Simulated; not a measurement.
# Al₂O₃: Seebeck coefficient against doping

Al₂O₃ in the trigonal space group R3̄, with a = 4.814 Å and c = 13.444 Å. The bands were computed in the unnamed code with r²SCAN on 12 × 12 × 12 k-points. The Boltzmann equation is solved for rigid bands with a constant relaxation time τ. The cell was relaxed with PBEsol.

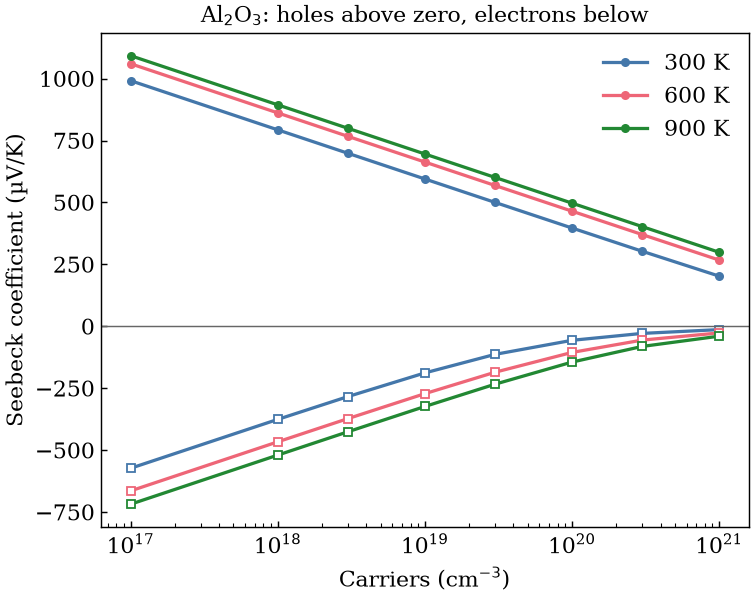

At 300 K and 10²⁰ carriers per cm³, S is 397 µV/K for holes and −56 µV/K for electrons. The density-of-states masses at 300 K, all valleys counted, are 11 m_e for holes and 0.40 m_e for electrons; the heavier side has the larger |S|. Between 10¹⁸ and 10¹⁹ cm⁻³ |S| of holes falls by 198 µV/K, close to (k_B/e) ln 10 = 198 µV/K, the step per tenfold doping when carriers are few enough for Boltzmann statistics. At every doping shown |S| is larger at 900 K than at 300 K. A crystal with so wide a gap can hardly be doped like this; the curves show what its bands alone would give. Al₂O₃ normally takes another structure (R3̄c).

Measured cost of this study's runs, whether or not they are used above (unnamed code, r2SCAN, Al2O3, 10 atoms, k-mesh 6×6×6, cutoff 600 eV), all on 8 threads of Arm Neoverse V1, shared host:

| run | dense mesh | runs | wall time |
| --- | --- | --- | --- |
| SCF | – | 1 | 3.7 s |
| SCF, dense-mesh levels and bands, from a saved state | 12×12×12 | 1 | 15 s |
| SCF and states at listed k-points, from a saved state | – | 3 | 3.9 to 8.8 s each |

Each time is that of one step. Some steps read the files of earlier runs, which need not all be listed here.
